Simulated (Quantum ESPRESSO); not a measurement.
# CaF2 (Fluorite): zone-centre phonons, part 2 of 5

Which modes does CaF2 (Fluorite) have at the zone centre?

Quantum ESPRESSO 7.5; DFT PBE, scalar-relativistic, plane waves, PseudoDojo norm-conserving pseudopotentials.

So far. Step 2 (A probe with smearing): A gap of 7.3 eV opens on this mesh, so the crystal is taken as an insulator; the start stands at 1.9 GPa. Step 4 (Ground state): The cell stands at -0.005 GPa, close enough for phonons.

**5. Linear response at Γ**

At q = 0 one unit cell holds all displacements; symmetry groups them into irreducible representations that are solved one by one. The response to a field gives ε∞ and the Born charges, which polar modes need.

Input file ph.in:

```
phonons
 &inputph
    prefix='x',
    outdir='./tmp',
    fildyn='g.dyn',
    tr2_ph=1.0d-18,
    epsil=.true.,
 /
0.000000000000 0.000000000000 0.000000000000
```

On the command line:

```
> OMP_NUM_THREADS=1 mpirun -n 4 ph.x -nk 4 -in ph.in > ph.out
```

The program printed:

```text
[banners, grids, parts of the stress and lines that vanish by symmetry left out]
[banner, memory and clock lines left out]
Program PHONON v.7.5

     ./tmp/x.save/

     IMPORTANT: XC functional enforced from input :
     Exchange-correlation= PBE
                           (   1   4   3   4   0   0   0)
     Any further DFT definition will be discarded
     Please, verify this is what you really want

     G-vector sticks info

     Reading collected, re-writing distributed wavefunctions in ./tmp/

     Number and degeneracy of irreps per q-point
       N         xq(1)         xq(2)         xq(3)   N irreps
       1   0.000000000   0.000000000   0.000000000       3
        3   3   3

     Calculation of q =    0.0000000   0.0000000   0.0000000

     phonons

     bravais-lattice index     =            2
     lattice parameter (alat)  =      10.4009  a.u.
     unit-cell volume          =     281.2895 (a.u.)^3
     number of atoms/cell      =            3
     number of atomic types    =            2
     kinetic-energy cut-off    =      92.0000  Ry
     charge density cut-off    =     368.0000  Ry
     convergence threshold     =      1.0E-18
     beta                      =       0.7000
     number of iterations used =            4
     Exchange-correlation= PBE
                           (   1   4   3   4   0   0   0)

     celldm(1)=   10.40091  celldm(2)=    0.00000  celldm(3)=    0.00000
     celldm(4)=    0.00000  celldm(5)=    0.00000  celldm(6)=    0.00000

     crystal axes: (cart. coord. in units of alat)
               a(1) = ( -0.5000  0.0000  0.5000 )
               a(2) = (  0.0000  0.5000  0.5000 )
               a(3) = ( -0.5000  0.5000  0.0000 )

     reciprocal axes: (cart. coord. in units 2 pi/alat)
               b(1) = ( -1.0000 -1.0000  1.0000 )
               b(2) = (  1.0000  1.0000  1.0000 )
               b(3) = ( -1.0000  1.0000 -1.0000 )

     Atoms inside the unit cell:

     Cartesian axes

     site n.  atom      mass           positions (alat units)
        1  Ca     40.0780   tau(    1) = (    0.00000    0.00000    0.00000  )
        2  F      18.9984   tau(    2) = (   -0.75000    0.75000    0.75000  )
        3  F      18.9984   tau(    3) = (   -0.25000    0.25000    0.25000  )

     Computing dynamical matrix for
                    q = (   0.0000000   0.0000000   0.0000000 )

     49 Sym.Ops. (with q -> -q+G )

     G cutoff = 1008.3943  (  33487 G-vectors)     FFT grid: ( 45, 45, 45)
     number of k points=    29
                       cart. coord. in units 2pi/alat
        k(    1) = (   0.0000000   0.0000000   0.0000000), wk =   0.0039062
        k(    2) = (  -0.1250000   0.1250000  -0.1250000), wk =   0.0312500
        k(    3) = (  -0.2500000   0.2500000  -0.2500000), wk =   0.0312500
        [... further k-points left out ...]

     PseudoPot. # 1 for Ca read from file:
     ./pseudo/Ca.upf
     Pseudo is Norm-conserving + core correction, Zval = 10.0
     Using radial grid of 1766 points,  6 beta functions with:
                l(1) =   0
                l(2) =   0
                l(3) =   1
                l(4) =   1
                l(5) =   2
                l(6) =   2

     PseudoPot. # 2 for F  read from file:
     ./pseudo/F.upf
     Pseudo is Norm-conserving + core correction, Zval =  7.0
     Using radial grid of  832 points,  5 beta functions with:
                l(1) =   0
                l(2) =   0
                l(3) =   1
                l(4) =   1
                l(5) =   2

     Mode symmetry, O_h (m-3m)  point group:

     Electric field:
     Dielectric constant
     Born effective charges as d Force / d E

     Atomic displacements:
     There are    3 irreducible representations

     Representation     1      3 modes -  To be done

     Representation     2      3 modes -  To be done

     Representation     3      3 modes -  To be done

     Alpha used in Ewald sum =   2.8000

     Electric Fields Calculation

      iter #   1   av.it.:   6.2
      thresh= 1.000E-02 alpha_mix =  0.700 |ddv_scf|^2 =  1.193E-08

      iter #   2   av.it.:  13.1
      thresh= 1.092E-05 alpha_mix =  0.700 |ddv_scf|^2 =  1.595E-09

      iter #   3   av.it.:  12.7
      thresh= 3.994E-06 alpha_mix =  0.700 |ddv_scf|^2 =  1.342E-10

      iter #   4   av.it.:  12.4
      thresh= 1.159E-06 alpha_mix =  0.700 |ddv_scf|^2 =  1.796E-12

      iter #   5   av.it.:  11.9
      thresh= 1.340E-07 alpha_mix =  0.700 |ddv_scf|^2 =  2.467E-14

      iter #   6   av.it.:  13.1
      thresh= 1.571E-08 alpha_mix =  0.700 |ddv_scf|^2 =  2.512E-16

      iter #   7   av.it.:  12.4
      thresh= 1.585E-09 alpha_mix =  0.700 |ddv_scf|^2 =  2.312E-17

      iter #   8   av.it.:  12.4
      thresh= 4.808E-10 alpha_mix =  0.700 |ddv_scf|^2 =  7.856E-20

     End of electric fields calculation

          Dielectric constant in cartesian axis

          (       2.257552591       0.000000000       0.000000000 )
          (       0.000000000       2.257552591      -0.000000000 )
          (       0.000000000       0.000000000       2.257552591 )

          Effective charges (d Force / dE) in cartesian axis without acoustic sum rule applied (asr)

           atom    1  Ca    Mean Z*:        2.36520
      Ex  (        2.36520       -0.00000        0.00000 )
      Ey  (        0.00000        2.36520       -0.00000 )
      Ez  (        0.00000       -0.00000        2.36520 )
           atom    2  F     Mean Z*:       -1.18248
      Ex  (       -1.18248       -0.00000       -0.00000 )
      Ey  (       -0.00000       -1.18248        0.00000 )
      Ez  (       -0.00000        0.00000       -1.18248 )
           atom    3  F     Mean Z*:       -1.18248
      Ex  (       -1.18248       -0.00000       -0.00000 )
      Ey  (        0.00000       -1.18248        0.00000 )
      Ez  (       -0.00000        0.00000       -1.18248 )

          Effective charges Sum: Mean:        0.00025
              0.00025       -0.00000       -0.00000
             -0.00000        0.00025        0.00000
              0.00000        0.00000        0.00025

          Effective charges (d Force / dE) in cartesian axis with asr applied:
           atom    1  Ca    Mean Z*:        2.36512
      E*x (        2.36512        0.00000        0.00000 )
      E*y (        0.00000        2.36512       -0.00000 )
      E*z (        0.00000       -0.00000        2.36512 )
           atom    2  F     Mean Z*:       -1.18256
      E*x (       -1.18256        0.00000       -0.00000 )
      E*y (       -0.00000       -1.18256        0.00000 )
      E*z (       -0.00000        0.00000       -1.18256 )
           atom    3  F     Mean Z*:       -1.18256
      E*x (       -1.18256        0.00000       -0.00000 )
      E*y (        0.00000       -1.18256        0.00000 )
      E*z (       -0.00000        0.00000       -1.18256 )

     Representation #   1 modes #   1   2   3

     Self-consistent Calculation

      iter #   1   av.it.:   7.8
      thresh= 1.000E-02 alpha_mix =  0.700 |ddv_scf|^2 =  8.065E-07

      iter #   2   av.it.:  13.0
      thresh= 8.980E-05 alpha_mix =  0.700 |ddv_scf|^2 =  3.874E-09

      iter #   3   av.it.:  13.2
      thresh= 6.224E-06 alpha_mix =  0.700 |ddv_scf|^2 =  3.147E-11

      iter #   4   av.it.:  13.2
      thresh= 5.610E-07 alpha_mix =  0.700 |ddv_scf|^2 =  5.333E-13

      iter #   5   av.it.:  12.9
      thresh= 7.303E-08 alpha_mix =  0.700 |ddv_scf|^2 =  1.769E-15

      iter #   6   av.it.:  12.0
      thresh= 4.206E-09 alpha_mix =  0.700 |ddv_scf|^2 =  5.050E-17

[...]
End of self-consistent calculation

     Convergence has been achieved

     Representation #   2 modes #   4   5   6

     Self-consistent Calculation

[...]
End of self-consistent calculation

     Convergence has been achieved

     Representation #   3 modes #   7   8   9

     Self-consistent Calculation

[...]
iter #   2   av.it.:  12.9
      thresh= 8.876E-05 alpha_mix =  0.700 |ddv_scf|^2 =  9.668E-08

      iter #   3   av.it.:  12.7
      thresh= 3.109E-05 alpha_mix =  0.700 |ddv_scf|^2 =  8.966E-10

      iter #   4   av.it.:  12.7
      thresh= 2.994E-06 alpha_mix =  0.700 |ddv_scf|^2 =  3.945E-12

      iter #   5   av.it.:  12.7
      thresh= 1.986E-07 alpha_mix =  0.700 |ddv_scf|^2 =  1.500E-14

      iter #   6   av.it.:  12.7
      thresh= 1.225E-08 alpha_mix =  0.700 |ddv_scf|^2 =  5.698E-16

      iter #   7   av.it.:  12.9
      thresh= 2.387E-09 alpha_mix =  0.700 |ddv_scf|^2 =  3.467E-18

      iter #   8   av.it.:  13.3
      thresh= 1.862E-10 alpha_mix =  0.700 |ddv_scf|^2 =  1.810E-19

     End of self-consistent calculation

     Convergence has been achieved

     Number of q in the star =    1
     List of q in the star:
          1   0.000000000   0.000000000   0.000000000

          Dielectric constant in cartesian axis

          (       2.257552591       0.000000000       0.000000000 )
          (       0.000000000       2.257552591      -0.000000000 )
          (       0.000000000       0.000000000       2.257552591 )

          Effective charges (d Force / dE) in cartesian axis without acoustic sum rule applied (asr)

           atom    1  Ca    Mean Z*:        2.36520
      Ex  (        2.36520       -0.00000        0.00000 )
      Ey  (        0.00000        2.36520       -0.00000 )
      Ez  (        0.00000       -0.00000        2.36520 )
           atom    2  F     Mean Z*:       -1.18248
      Ex  (       -1.18248       -0.00000       -0.00000 )
      Ey  (       -0.00000       -1.18248        0.00000 )
      Ez  (       -0.00000        0.00000       -1.18248 )
           atom    3  F     Mean Z*:       -1.18248
      Ex  (       -1.18248       -0.00000       -0.00000 )
      Ey  (        0.00000       -1.18248        0.00000 )
      Ez  (       -0.00000        0.00000       -1.18248 )

          Effective charges Sum: Mean:        0.00025
              0.00025       -0.00000       -0.00000
             -0.00000        0.00025        0.00000
              0.00000        0.00000        0.00025

          Effective charges (d Force / dE) in cartesian axis with asr applied:
           atom    1  Ca    Mean Z*:        2.36512
      E*x (        2.36512        0.00000        0.00000 )
      E*y (        0.00000        2.36512       -0.00000 )
      E*z (        0.00000       -0.00000        2.36512 )
           atom    2  F     Mean Z*:       -1.18256
      E*x (       -1.18256        0.00000       -0.00000 )
      E*y (       -0.00000       -1.18256        0.00000 )
      E*z (       -0.00000        0.00000       -1.18256 )
           atom    3  F     Mean Z*:       -1.18256
      E*x (       -1.18256        0.00000       -0.00000 )
      E*y (        0.00000       -1.18256        0.00000 )
      E*z (       -0.00000        0.00000       -1.18256 )

     Diagonalizing the dynamical matrix

     q = (    0.000000000   0.000000000   0.000000000 )

 **************************************************************************
     freq (    1) =       0.160625 [THz] =       5.357862 [cm-1]
     freq (    2) =       0.160625 [THz] =       5.357862 [cm-1]
     freq (    3) =       0.160625 [THz] =       5.357862 [cm-1]
     freq (    4) =       6.875350 [THz] =     229.336993 [cm-1]
     freq (    5) =       6.875350 [THz] =     229.336993 [cm-1]
     freq (    6) =       6.875350 [THz] =     229.336993 [cm-1]
     freq (    7) =       9.189075 [THz] =     306.514558 [cm-1]
     freq (    8) =       9.189075 [THz] =     306.514558 [cm-1]
     freq (    9) =       9.189075 [THz] =     306.514558 [cm-1]
 **************************************************************************

     Mode symmetry, O_h (m-3m)  point group:

     freq (   1-   3) =          5.4  [cm-1]   --> T_1u G_15  G_4- I
     freq (   4-   6) =        229.3  [cm-1]   --> T_1u G_15  G_4- I
     freq (   7-   9) =        306.5  [cm-1]   --> T_2g G_25' G_5+ R
```

Elapsed: 2.6 min, on 4 MPI ranks of Intel Xeon 6975P-C (Granite Rapids), shared host; 10 min of CPU time.

Numbers from this step:

```yaml
miss_of_the_charge_sum_rule: 2.40e-4 e
largest_acoustic_frequency_at_the_zone_centre_before_the_sum_rule: 5.36 cm⁻¹
highest_optical_zone_centre_mode_no_lo_to_term: 306.5 cm⁻¹
lowest_optical_zone_centre_mode: 229.3 cm⁻¹
mean_high_frequency_dielectric_constant: 2.258
largest_born_charge_in_size_third_of_the_trace: 2.365 e
```

Born charge (rows field, columns displacement), before the sum rule (e), principal values of the symmetric part by kind of site:

```csv
atom,atoms with these values,low,middle,high,mean
Ca1,1,2.37,2.37,2.37,2.37
F2,2,-1.18,-1.18,-1.18,-1.18
```

In full for Ca1:

```
2.37 0.00 0.00
0.00 2.37 0.00
0.00 0.00 2.37
```

High-frequency dielectric tensor:

```
2.26 0.00 0.00
0.00 2.26 0.00
0.00 0.00 2.26
```

The acoustic modes at Γ come out as far as 5.4 cm⁻¹ from zero, where they should vanish, a small numerical error; the Born charges miss their sum rule by 2.4e-4 e, which is good.

**6. Zone-centre analysis**

A rigid shift of the crystal must cost nothing, but grids and finite bases break this; the acoustic sum rule is imposed before the matrix is diagonalised again. With Born charges the intensities follow, and the static dielectric tensor.

Input file dynmat.in:

```
 &input
    fildyn='g.dyn',
    asr='simple',
    fileig='dynmat.eig',
    lperm=.true.,
 /
```

On the command line:

```
> dynmat.x -in dynmat.in > dynmat.out
```

The program printed:

```text
[banner, memory and clock lines left out]
Program DYNMAT v.7.5

     Reading Dynamical Matrix from file g.dyn
     ...Force constants read
     ...epsilon and Z* read
     A direction for q was not specified:TO-LO splitting will be absent

     Polarizability (A^3 units)
     multiply by 0.704630 for Clausius-Mossotti correction
         4.171317    0.000000    0.000000
         0.000000    4.171317    0.000000
         0.000000   -0.000000    4.171317

     IR activities are in (D/A)^2/amu units

# mode   [cm-1]    [THz]      IR
    1     -0.00   -0.0000    0.0000
    2      0.00    0.0000    0.0000
    3      0.00    0.0000    0.0000
    4    229.27    6.8735    6.6166
    5    229.27    6.8735    6.6166
    6    229.27    6.8735    6.6166
    7    306.46    9.1875    0.0000
    8    306.46    9.1875    0.0000
    9    306.46    9.1875    0.0000

Electronic dielectric permittivity tensor (relative, adimensional)
         2.257553    0.000000    0.000000
         0.000000    2.257553    0.000000
         0.000000   -0.000000    2.257553

 ... with zone-center polar mode contributions
         8.698048    0.000000   -0.000000
         0.000000    8.698048   -0.000000
        -0.000000   -0.000000    8.698048

[end of the log left out, with the tail of the file of modes that dynmat.x writes under the same name]
```

Elapsed: 0.58 s, on 1 thread.

Numbers from this step:

- mean static dielectric constant: 8.698

Unit eigenvectors of the mass-weighted matrix after the sum rule; no LO-TO term. The modes at Γ (shares of kinetic energy by element, %):

```csv
mode,frequency (cm⁻¹),symmetry,Ca %,F %
1,0.0,acoustic,51,49
2,0.0,acoustic,51,49
3,0.0,acoustic,51,49
4,229.3,T1u,49,51
5,229.3,T1u,49,51
6,229.3,T1u,49,51
7,306.5,T2g,0,100
8,306.5,T2g,0,100
9,306.5,T2g,0,100
```

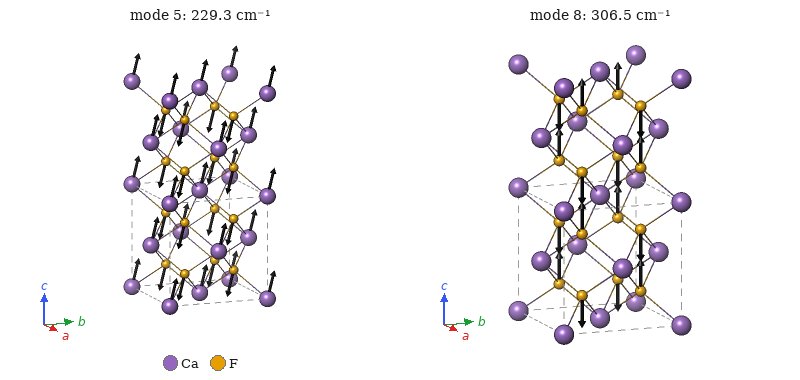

Displacement patterns of modes 5 and 8 at Γ; arrows are exaggerated. 1×1×2 conventional cells are drawn. Some periodic images of atoms are drawn too.

Degenerate modes summed, no LO-TO term. Lines of the infrared spectrum (strongest = 100):

```csv
position (cm⁻¹),lines merged,label,"IR intensity, relative"
229,3,T1u,100
306,3,T2g,0.0
```

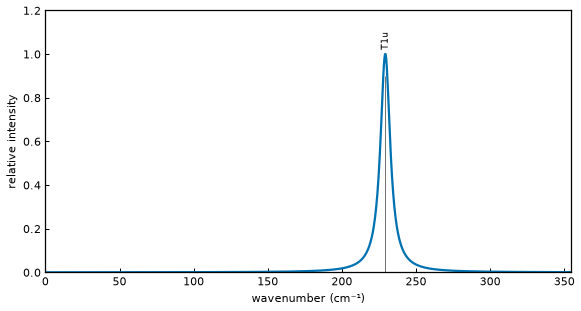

The infrared spectrum, broadened with Lorentzians of width 8 cm⁻¹; bars mark the lines.

Static dielectric tensor (ions relaxed, fixed cell):

```
8.70 0.00 0.00
0.00 8.70 0.00
0.00 0.00 8.70
```

The rule moves no optical mode by more than 0.1 cm⁻¹.

(Continued in part 3 of 5.)

[Host names and launcher messages were left out of these logs when they were recorded.]

[Logs are printed without paths, hosts, clocks, repeated set-up lines and the standing remarks that a program may print on its own settings, such as how far it seeks lower states.]

[Hosts, paths, dates, database ids (printed as entryN), source tags and the programs' standing remarks are cut or masked in the printed files.]
